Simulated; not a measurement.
# Thermal expansion of Al

Aluminum (Al) in the cubic space group Fm3̄m, with a = 4.014 Å. Computed with PBEsol phonons in the quasi-harmonic approximation.

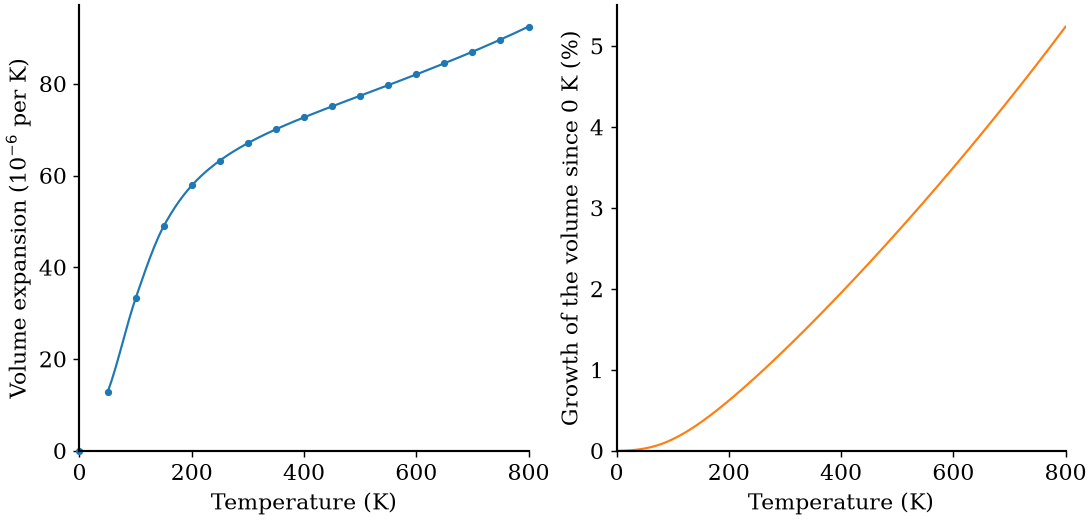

At 300 K the volume grows by 67.1 × 10⁻⁶ per kelvin, which is 22.4 × 10⁻⁶ for a length. From 0 to 800 K the volume grows by 5.24 % in all. These are quasi-harmonic values: phonons at several volumes, no other anharmonic effects.

Wall times in the study that this comes from, which may hold more runs than are used here (unnamed code, PBEsol, Al, 1 atom), all on 4 threads of Arm Neoverse V2, shared host:

| run | k-mesh | cutoff | q-mesh | wall time |
| --- | --- | --- | --- | --- |
| SCF | 8×8×8 | 420 eV | – | 0.67 s |
| cell relaxation | 18×18×18 | 420 eV | – | 1.4 s |
| cell relaxation | 20×20×20 | 420 eV | – | 1.3 s |
| cell relaxation | 20×20×20 | 550 eV | – | 1.3 s |
| DFPT phonons and thermal expansion | 20×20×20 | 550 eV | 4×4×4 | 6.8 min |
